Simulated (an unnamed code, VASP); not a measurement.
## Cross-check of TePb between VASP and the unnamed code

Aim: how closely do two programs agree when they are given the same cell, functional and k mesh? Valence electrons are named where the data sets of a main pair hold unlike numbers.

Program: the unnamed code. Level of theory: plane waves, with VASP 6.6.1 beside it; single point at r2SCAN, band structure at r2SCAN, spin-orbit coupling and single point at r2SCAN, spin-orbit coupling. Results are calculated unless marked as measured.

**1. The structure**

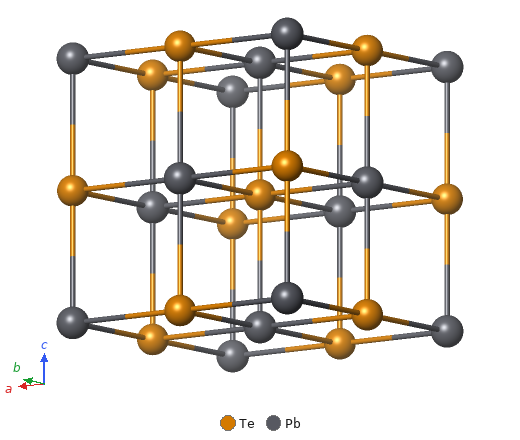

The starting structure, seen from a free direction (tellurium orange, lead dark grey). This picture shows the conventional cell, with its axes. Some periodic images of atoms are drawn too.

As a file:

```
Te Pb
1.0
     0.00000    3.23100    3.23100
     3.23100    0.00000    3.23100
     3.23100    3.23100    0.00000
Te Pb
1 1
Direct
  0.50000 0.50000 0.50000
  0.00000 0.00000 0.00000
```

**2. VASP: single point, r2SCAN**

With cell and atoms fixed, the geometry can't cause a difference; cores, projectors, grids and the points listed under the comparison can.

Lines of VASP's logs that name or quote its potential files are left out.

File INCAR:

```
SYSTEM = TePb
PREC = Accurate
ENCUT = 400
EDIFF = 1E-06
NELM = 100
ISMEAR = -1
SIGMA = 0.05
LREAL = .FALSE.
ALGO = Normal
METAGGA = R2SCAN
LASPH = .TRUE.
NBANDS = 16
LORBIT = 11
LWAVE = .FALSE.
LCHARG = .TRUE.
ISIF = 2
LELF = .TRUE.
LVHAR = .TRUE.
```

File POSCAR:

```
TePb
1.0
    0.0000000000      3.2310000000      3.2310000000
    3.2310000000      0.0000000000      3.2310000000
    3.2310000000      3.2310000000      0.0000000000
Te Pb
1 1
Direct
    0.5000000000      0.5000000000      0.5000000000
    0.0000000000      0.0000000000      0.0000000000
```

File KPOINTS:

```
Automatic mesh
0
Gamma
5 5 5
0 0 0
```

Potentials, in the order of the species: Te and Pb_d (PBE family, release 64).

Command:

```sh
mpirun -np 2 vasp_std
```

Numbers of over 12 decimals in the logs are rounded to 6 here.

Log:

```text
[banner, memory and clock lines left out]
running    2 mpi-ranks, on    1 nodes
 distrk:  each k-point on    2 cores,    1 groups
 distr:  one band on    1 cores,    2 groups

 POSCAR found type information on POSCAR TePb
 POSCAR found :  2 types and       2 ions
|                                                                             |
|               ----> ADVICE to this user running VASP <----                  |
|                                                                             |
|     You enforced a specific xc type in the INCAR file but a different       |
|     [... a line on the potential file left out ...]
|     I HOPE YOU KNOW WHAT YOU ARE DOING!                                     |
|                                                                             |

 LDA part: xc-table for (None), standard interpolation
 POSCAR, INCAR and KPOINTS ok, starting setup
 FFT: planning ... GRIDC
 FFT: planning ... GRID_SOFT
 FFT: planning ... GRID
 WAVECAR not read
 entering main loop
       N       E                     dE             d eps       ncg     rms          rms(c)
DAV:   1     0.609556737343E+02    0.60956E+02   -0.86237E+03   320   0.104E+03
DAV:   2    -0.784367267217E+02   -0.13939E+03   -0.13645E+03   352   0.286E+02
DAV:   3    -0.868756196737E+02   -0.84389E+01   -0.84242E+01   424   0.784E+01
DAV:   4    -0.870582065078E+02   -0.18259E+00   -0.18256E+00   416   0.138E+01
DAV:   5    -0.870655031295E+02   -0.72966E-02   -0.72966E-02   424   0.237E+00    0.346E+00
DAV:   6    -0.827030218578E+02    0.43625E+01   -0.15671E+00   416   0.214E+01    0.276E+00
DAV:   7    -0.826829369991E+02    0.20085E-01   -0.88150E-02   376   0.283E+00    0.160E+00
DAV:   8    -0.826914584025E+02   -0.85214E-02   -0.32750E-02   368   0.184E+00    0.667E-01
DAV:   9    -0.826938196755E+02   -0.23613E-02   -0.45940E-03   384   0.681E-01    0.261E-01
DAV:  10    -0.826936575393E+02    0.16214E-03   -0.49300E-04   376   0.270E-01    0.108E-01
DAV:  11    -0.826936668255E+02   -0.92862E-05   -0.16082E-05   424   0.352E-02    0.940E-02
DAV:  12    -0.826936697420E+02   -0.29165E-05   -0.72457E-05   456   0.110E-01    0.204E-02
DAV:  13    -0.826936687191E+02    0.10229E-05   -0.28173E-06   320   0.241E-02    0.945E-03
DAV:  14    -0.826936686234E+02    0.95676E-07   -0.47465E-07   184   0.104E-02
   1 F= -.82693669E+02 E0= -.82693669E+02  d E =-.109781E-06
```

Parts of OUTCAR (step 2):

```text
ion  position               nearest neighbor table
   1  0.500  0.500  0.500-   2 3.23   2 3.23   2 3.23   2 3.23   2 3.23   2 3.23
   2  0.000  0.000  0.000-   1 3.23   1 3.23   1 3.23   1 3.23   1 3.23   1 3.23

  LATTYP: Found a face centered cubic cell.
 ALAT       =     6.4620000000

 Subroutine GETGRP returns: Found 48 space group operations
 (whereof 48 operations were pure point group operations)

The static configuration has the point symmetry O_h .

 Found     10 irreducible k-points:

   k-points           NKPTS =     10   k-points in BZ     NKDIM =     10   number of bands    NBANDS=     16

   dimension x,y,z NGX =    30 NGY =   30 NGZ =   30
   dimension x,y,z NGXF=    60 NGYF=   60 NGZF=   60

   ENCUT  =  400.0 eV  29.40 Ry    5.42 a.u.   7.45  7.45  7.45*2*pi/ulx,y,z

   NELECT =      20.0000    total number of electrons

 k-points in reciprocal lattice and weights: Automatic mesh
   0.00000000  0.00000000  0.00000000       0.008
   0.20000000  0.00000000  0.00000000       0.064
   0.40000000  0.00000000  0.00000000       0.064
   0.20000000  0.20000000  0.00000000       0.048
   0.40000000  0.20000000  0.00000000       0.192
  -0.40000000  0.20000000  0.00000000       0.192
  -0.20000000  0.20000000  0.00000000       0.096
   0.40000000  0.40000000  0.00000000       0.048
  -0.40000000  0.40000000  0.00000000       0.096
  -0.40000000  0.40000000  0.20000000       0.192

 average (electrostatic) potential at core
       1 -93.1401       2 -97.8232

 E-fermi :   6.1031

 k-point     1 :       0.0000    0.0000    0.0000
  band No.  band energies     occupation
    ...
      6      -7.0061      2.00000
      7      -0.1189      2.00000
      8       4.0152      2.00000
      9       4.0152      2.00000
     10       4.0152      2.00000
     11       9.8634      0.00000
     12       9.8634      0.00000
     13       9.8634      0.00000
     14      11.6921      0.00000
     15      11.6921      0.00000
    ...

 k-point     2 :       0.2000    0.0000    0.0000
  band No.  band energies     occupation
    ...
      6      -6.6508      2.00000
      7      -1.2289      2.00000
      8       4.1281      2.00000
      9       4.1281      2.00000
     10       4.6312      2.00000
     11       8.3673      0.00000
     12       8.5805      0.00000
     13       8.5805      0.00000
     14      11.6350      0.00000
     15      12.4329      0.00000
    ...

 k-point     3 :       0.4000    0.0000    0.0000
  band No.  band energies     occupation
    ...
      6      -5.7593      2.00000
      7      -2.9930      2.00000
      8       4.4192      2.00000
      9       4.4192      2.00000
     10       5.3549      2.00000
     11       6.8254      0.00000
     12       7.1558      0.00000
     13       7.1558      0.00000
     14      13.3185      0.00000
     15      14.3661      0.00000
    ...

  Total        0.6558520      0.6558520      0.6558520      0.0000000     -0.0000000      0.0000000
  in kB       15.5767036     15.5767036     15.5767036      0.0000000     -0.0000000      0.0000000
  external PRESSURE =      15.5767036 kB  Pullay stress =       0.0000000 kB

  energy-cutoff  :      400.00
  volume of cell :       67.46
      direct lattice vectors                 reciprocal lattice vectors
     0.000000000  3.231000000  3.231000000    -0.154750851  0.154750851  0.154750851
     3.231000000  0.000000000  3.231000000     0.154750851 -0.154750851  0.154750851
     3.231000000  3.231000000  0.000000000     0.154750851  0.154750851 -0.154750851

 POSITION                                       TOTAL-FORCE (eV/Angst)
 -----------------------------------------------------------------------------------
      3.23100      3.23100      3.23100         0.000000     -0.000000      0.000000
      0.00000      0.00000      0.00000        -0.000000      0.000000     -0.000000
 -----------------------------------------------------------------------------------
    total drift:                               -0.000000      0.000000      0.000000

  FREE ENERGIE OF THE ION-ELECTRON SYSTEM (eV)
  ---------------------------------------------------
  free  energy   TOTEN  =       -82.6936686234 eV

  energy  without entropy=      -82.6936685136  energy(sigma->0) =      -82.69366857

 total charge
# of ion       s       p       d       tot
------------------------------------------
    1        1.375   2.053   0.018   3.447
    2        1.457   0.564   9.827  11.848
--------------------------------------------------
tot          2.833   2.617   9.845  15.294

[... 3 further parts left out ...]
```

The run ends at a pressure of 1.56 GPa.

**3. The unnamed code: single point, r2SCAN**

The unnamed code runs on its default PAW (the set named soft_2) files.

The same cell, functional, mesh and smearing now go to the unnamed code, which takes its cutoff from its data sets.

File input.yaml:

```yaml
crystal:
  lattice:
    - [0.0, 3.231, 3.231]
    - [3.231, 0.0, 3.231]
    - [3.231, 3.231, 0.0]
  atoms:
    - { symbol: Te, position: [0.5, 0.5, 0.5] }
    - { symbol: Pb, position: [0.0, 0.0, 0.0] }
hamiltonian:
  xc: r2scan
  pseudopotentials: { kind: paw }
kpoints:
  mp_grid: { grid: [5, 5, 5] }
scf:
  occupations: { method: fermi_dirac, width: 0.05 }
  n_extra_bands: 4
output:
  forces: true
  stress: true
  eigenvalues: true
```

Command:

```sh
dft run input.yaml --threads 2 --pin off --max-ram 4608MiB --backend cpu --events-out ev --progress --plain --runs-dir out
```

Log:

```text
scf.n_extra_bands = 4 over 15 filled bands (N_el = 30.0): the run solves 19 bands
Engine: dft, aarch64-unknown-linux-gnu
Pseudopotentials: kind: paw
Pseudopotential: Te, paw, valence charge 16, recommended cutoff 500 eV (meta_gga), Te.paw
Pseudopotential: Pb, paw, valence charge 14, recommended cutoff 500 eV (meta_gga), Pb.paw
Functional definition: r2SCAN
  parameter k0 = 0.174
  parameter k1 = 0.065
  parameter a1 = 4.9479
  exchange = r2scan_x(k0 = k0, k1 = k1, a1 = a1)
  correlation = r2scan_c
Crystal: 2 atoms, lattice volume = 67.459 Å³
Basis set: ecut = 500 eV, 1687 PW (Γ), exchange–correlation on 144×144×144 points (64 copies of the dense FFT grid, shifted against one another)
Bands: 19, of which v1, the nominal top of the filled ones, is band 15 counted from 1 (14 counted from 0)
Symmetry: 48 space group operations
Space group: Fm-3m (ITA 225), of the structure as read, at distance tolerance 4.1e-5 Å
k-points: 10 of 125
Non-local potential: Te, projectors of the file, l = 0: 2, l = 1: 2, l = 2: 2, l = 3: 2
Non-local potential: Pb, projectors of the file, l = 0: 2, l = 1: 2, l = 2: 2, l = 3: 2
PAW form: soft (Blöchl's): semilocal exchange-correlation on the pseudo side does not see the compensation charge
PAW frozen core: Te, regenerated for the run's functional (the file was generated under x = pbe(κ = 0.804, μ = 0.219515), c = pbe(β = 0.066725))
PAW frozen core: Pb, regenerated for the run's functional (the file was generated under x = pbe(κ = 0.804, μ = 0.219515), c = pbe(β = 0.066725))
PAW one-centre angular grid: Te, 590 points (default); XC on 160 Gauss nodes
PAW one-centre angular grid: Pb, 590 points (default); XC on 160 Gauss nodes
Initial density: superposition of atomic densities (neutral atoms: chi_scale 0, normalization atom), corrected by the library's trained network
Initial wavefunctions: pseudopotential atomic-orbital guess
Functional: x = r2scan, c = r2scan; τ floored in thin density (d = 2e-4 eV/Å³)
SCF iter   1: F=—  HF=-18916.672694 eV  |F-HF|=—  |Δ(HF+E_count)|=         —  Δρ=4.86e-3  dr2=1.14e-2  dr2_τ=9.38e-4  ethr=1.77e-3  ⟨swp⟩=6.4  Hψ=1006  notcnv=0
preconditioner: auto → none  [insulator: Δε(μ)=1.458 eV  Ē_g=15.526 eV  σ=0.050 eV  W_gap=1.00  n_scr=14 (ndim 8)  ℏωp=20.2 eV  f_vac=0.014  D(μ)=0.00/eV (n_scr^D=0)  ε∞_Penn≈2.7]
SCF iter   2: F=—  HF=-18916.675436 eV  |F-HF|=—  |Δ(HF+E_count)|=   2.74e-3  Δρ=1.39e-3  dr2=1.25e-3  dr2_τ=8.59e-5  ethr=3.79e-5  ⟨swp⟩=2.0  Hψ=410  notcnv=0
SCF iter   3: F=—  HF=-18916.675640 eV  |F-HF|=—  |Δ(HF+E_count)|=   2.04e-4  Δρ=4.93e-4  dr2=9.15e-5  dr2_τ=8.98e-6  ethr=4.18e-6  ⟨swp⟩=3.0  Hψ=341  notcnv=0
SCF iter   4: F=—  HF=-18916.675688 eV  |F-HF|=—  |Δ(HF+E_count)|=   4.79e-5  Δρ=1.79e-4  dr2=1.47e-5  dr2_τ=2.72e-7  ethr=3.05e-7  ⟨swp⟩=2.0  Hψ=334  notcnv=0
SCF iter   5: F=—  HF=-18916.675694 eV  |F-HF|=—  |Δ(HF+E_count)|=   6.07e-6  Δρ=4.94e-5  dr2=1.09e-6  dr2_τ=2.39e-8  ethr=4.92e-8  ⟨swp⟩=2.1  Hψ=252  notcnv=0
SCF iter   6: F=-18916.675694 eV  HF=-18916.675694 eV  |F-HF|=2.71e-9  |Δ(HF+E_count)|=   5.03e-7  Δρ=7.81e-6  dr2=2.87e-8  dr2_τ=6.86e-10  ethr=3.33e-10  ⟨swp⟩=4.6  Hψ=991  notcnv=0
SCF 1 converged in 6 iterations: F = -18916.675694 eV  dr2 = 2.87e-8
  greatest PAW one-centre occupation: 0.997 electrons in one spin orbital (limit 2), on the Te atom at site 0 (counted from 0), in its partial waves of l = 2
SCF converged after 6 iterations
Free energy (F): -18916.675694 eV
Harris-Foulkes:  -18916.675694 eV  (|F-HF|=2.71e-9)
Internal energy: -18916.675694 eV  (E = F + TS)
E sigma→0 (E₀):  -18916.675694 eV
Entropy (-TS):   -0.000000 eV (-0.000 meV/atom)
Fermi energy:    9.176802 eV
--- Per-component energies (eV) ---
  E_band       = -337.342116
  E_kinetic    = 467.649978
  E_local      = -2387.721896  (includes V_loc(G=0)·N_el)
  E_nonlocal   = 40.579114
  E_hartree    = 1257.131723
  E_xc         = -324.091409
  E_vxc        = -257.332650  (∫ρ·V_xc dr)
  E_paw        = -15118.554377  (= ΣΔE_a)
  E_vpaw       = -732.083122  (= ΣTr[D̂ρ^β])
  E_aug_tail   = -0.000021  (compensation charges beyond the density's cutoff)
  E_vtau       = 17.300969  (kinetic-family band-sum trace: ∫τ·v_τ [+ j·A + Jᵃ·Aᵃ] dr)
  E_ewald      = -2852.919164
  E_core_change = 1.250358  (= ΣΔE_core)
  E_smearing   = -0.000000  (= −TS)
  E_closure    = -0.000000  (closes the sum)
  Σ components = -18916.675694   (vs F -18916.675694, Δ=0.00e0)
--- Forces (eV/Å), atoms counted from 1 ---
  atom   1  Te     0.00000000     0.00000000     0.00000000
  atom   2  Pb    -0.00000000     0.00000000     0.00000000
  max |Σ_I F_I| component: 2.39e-29 eV/Å
--- Stress (GPa, compression-positive) ---
        1.562755      -0.000000       0.000000
        0.000000       1.562755      -0.000000
       -0.000000       0.000000       1.562755
  P = ⅓ Tr σ = 1.5628 GPa (15.628 kbar)
--- Band table (eV; the first three rows and the last of 10) ---
  k-point 0: bands = [... 11 lower, 2.9659, 7.0835, 7.0835, 7.0835, 12.9327, 12.9327, 12.9327, 14.7824]
  k-point 1: bands = [... 11 lower, 1.8539, 7.1963, 7.1963, 7.7034, 11.4395, 11.6535, 11.6535, 14.7105]
  k-point 2: bands = [... 11 lower, 0.0913, 7.4867, 7.4867, 8.4304, 9.8982, 10.2300, 10.2300, 16.3913]
  k-point 9: bands = [... 11 lower, 0.3546, 5.0096, 5.0354, 7.8115, 10.7244, 13.6051, 13.7811, 15.1462]
```

Elapsed: 3.2 s, on 2 threads of Arm Neoverse N1, shared host; peak memory 0.49 GiB.

The run ends at a pressure of 1.56 GPa.

**4. Side by side**

Known differences besides the potentials themselves: VASP keeps PBE cores, the unnamed code makes them for the functional; the data sets hold 30 valence electrons in the unnamed code (on its default PAW (the set named soft_2) files) and 20 in VASP; the cutoff is 500 eV in the unnamed code and 400 eV in VASP. Total energies have different zeros and are not compared.

The two programs side by side:

```csv
quantity,unnamed code,VASP,difference
pressure (GPa),1.56,1.56,+0.01
gap on the k mesh (eV),1.468,1.470,-0.003
```

A gap on the mesh is an upper bound, since the band edges may lie between its points; neither run holds spin-orbit coupling, which can move the band edges of a compound of Pb. The unnamed code's pressure holds a Pulay correction of 0.01 GPa; VASP's holds none.

**5. VASP: band structure, r2SCAN, spin-orbit coupling**

The same path points are solved in both programs, so levels can be compared one by one.

File INCAR:

```
SYSTEM = TePb
PREC = Accurate
ENCUT = 400
EDIFF = 1E-06
NELM = 100
ISMEAR = -1
SIGMA = 0.05
LREAL = .FALSE.
ALGO = Normal
METAGGA = R2SCAN
LASPH = .TRUE.
LNONCOLLINEAR = .TRUE.
MAGMOM = 0 0 0 0 0 0
NBANDS = 32
GGA_COMPAT = .FALSE.
LSORBIT = .TRUE.
LORBIT = 11
LWAVE = .FALSE.
LCHARG = .FALSE.
KPAR = 2
```

POSCAR is that of step 2.

File KPOINTS:

```
Automatic mesh
0
Gamma
6 6 6
0 0 0
```

File KPOINTS_OPT:

```
Line mode
16
Line-mode
Reciprocal
  0.00000000   0.00000000   0.00000000 GAMMA
  0.50000000   0.00000000   0.50000000 X

  0.50000000   0.00000000   0.50000000 X
  0.50000000   0.25000000   0.75000000 W

  0.50000000   0.25000000   0.75000000 W
  0.37500000   0.37500000   0.75000000 K

  0.37500000   0.37500000   0.75000000 K
  0.00000000   0.00000000   0.00000000 GAMMA

  0.00000000   0.00000000   0.00000000 GAMMA
  0.50000000   0.50000000   0.50000000 L

  0.50000000   0.50000000   0.50000000 L
  0.62500000   0.25000000   0.62500000 U

  0.62500000   0.25000000   0.62500000 U
  0.50000000   0.25000000   0.75000000 W

  0.50000000   0.25000000   0.75000000 W
  0.50000000   0.50000000   0.50000000 L

  0.50000000   0.50000000   0.50000000 L
  0.37500000   0.37500000   0.75000000 K

  0.62500000   0.25000000   0.62500000 U
  0.50000000   0.00000000   0.50000000 X
```

Command:

```sh
mpirun -np 2 vasp_ncl
```

Log:

```text
[banner, memory and clock lines left out]
running    2 mpi-ranks, on    1 nodes
[...]
[... a notice as in an earlier step ...]

 LDA part: xc-table for (None), standard interpolation
 POSCAR, INCAR and KPOINTS ok, starting setup
[...]
entering main loop
       N       E                     dE             d eps       ncg     rms          rms(c)
DAV:   1     0.106335708102E+03    0.10634E+03   -0.76994E+03  1024   0.105E+03
DAV:   2    -0.704885062575E+02   -0.17682E+03   -0.16982E+03  1112   0.325E+02
DAV:   3    -0.868931196253E+02   -0.16405E+02   -0.16145E+02  1352   0.119E+02
DAV:   4    -0.875259259773E+02   -0.63281E+00   -0.63232E+00  1216   0.264E+01
[...]
DAV:  12    -0.831889600967E+02   -0.12089E-04   -0.20191E-05  1312   0.464E-02    0.281E-02
DAV:  13    -0.831889680147E+02   -0.79180E-05   -0.25452E-05  1176   0.536E-02    0.140E-02
DAV:  14    -0.831889683427E+02   -0.32792E-06   -0.18852E-06  1088   0.176E-02
   1 F= -.83188968E+02 E0= -.83188335E+02  d E =-.126625E-02  mag=    -0.0000     0.0000     0.0000
 Start KPOINTS_OPT (optional k-point list driver)
k-point batch [1-16\160]
       N       E                     dE             ncg
DAV:   1     0.137415818698E+04   -0.23797E+04     1032
DAV:   2    -0.154035527392E+04   -0.29145E+04     1096
DAV:   3    -0.180642746100E+04   -0.26607E+03     1336
DAV:   4    -0.181591928145E+04   -0.94918E+01     1224
DAV:   5    -0.181642993648E+04   -0.51066E+00     1552
DAV:   6    -0.181643431324E+04   -0.43768E-02     1312
DAV:   7    -0.181643449643E+04   -0.18319E-03     1576
DAV:   8    -0.181643449849E+04   -0.20611E-05     1216
DAV:   9    -0.181643449858E+04   -0.81631E-07      824
[...]
k-point batch [145-160\160]
       N       E                     dE             ncg
DAV:   1     0.117471450257E+04   -0.77226E+04     1024
DAV:   2    -0.166296764938E+04   -0.28377E+04     1048
DAV:   3    -0.190968961065E+04   -0.24672E+03     1400
DAV:   4    -0.191841139999E+04   -0.87218E+01     1336
DAV:   5    -0.191872213046E+04   -0.31073E+00     1544
DAV:   6    -0.191872640450E+04   -0.42740E-02     1384
DAV:   7    -0.191872651639E+04   -0.11189E-03     1552
DAV:   8    -0.191872651821E+04   -0.18196E-05     1160
DAV:   9    -0.191872651830E+04   -0.87413E-07      880
```

OUTCAR, selected parts (step 5):

```text
  Total        0.5983659      0.5983659      0.5983659      0.0000000     -0.0000000      0.0000000
  in kB       14.2113901     14.2113901     14.2113901      0.0000000     -0.0000000      0.0000000
  external PRESSURE =      14.2113901 kB  Pullay stress =       0.0000000 kB

 POSITION                                       TOTAL-FORCE (eV/Angst)
 -----------------------------------------------------------------------------------
      3.23100      3.23100      3.23100         0.000000      0.000000      0.000000
      0.00000      0.00000      0.00000        -0.000000     -0.000000     -0.000000
 -----------------------------------------------------------------------------------
    total drift:                               -0.000000      0.000000      0.000000

  FREE ENERGIE OF THE ION-ELECTRON SYSTEM (eV)
  ---------------------------------------------------
  free  energy   TOTEN  =       -83.1889683427 eV

  energy  without entropy=      -83.1877020943  energy(sigma->0) =      -83.18833522

 magnetization (x)
# of ion       s       p       d       tot
------------------------------------------
    1       -0.000   0.000   0.000  -0.000
    2       -0.000   0.000   0.000   0.000
--------------------------------------------------
tot         -0.000   0.000   0.000  -0.000

 magnetization (y)
# of ion       s       p       d       tot
------------------------------------------
    1        0.000   0.000   0.000   0.000
    2        0.000  -0.000  -0.000   0.000
--------------------------------------------------
tot          0.000  -0.000  -0.000   0.000

 magnetization (z)
# of ion       s       p       d       tot
------------------------------------------
    1       -0.000   0.000   0.000  -0.000
    2        0.000   0.000  -0.000   0.000
--------------------------------------------------
tot         -0.000   0.000  -0.000  -0.000

[... 1 part as in an earlier step ...]

[... 2 further parts left out ...]
[key lines of the parts left out:]
E-fermi :   5.6858
```

VASP adds spin-orbit coupling inside the spheres on scalar-relativistic partial waves, which describe the 6p1/2 states imperfectly, so such gaps can be off by a tenth of an eV or more.

(Part 1 of 2 ends here.)

[Lines on the potential files, build, host, timing and source positions are cut from VASP's logs without a mark.]

[Logs are printed without paths, hosts, clocks, repeated set-up lines and the standing remarks that a program may print on its own settings, such as how far it seeks lower states.]

[Hosts, paths, dates, database ids (printed as entryN), source tags and the programs' standing remarks are cut or masked in the printed files.]
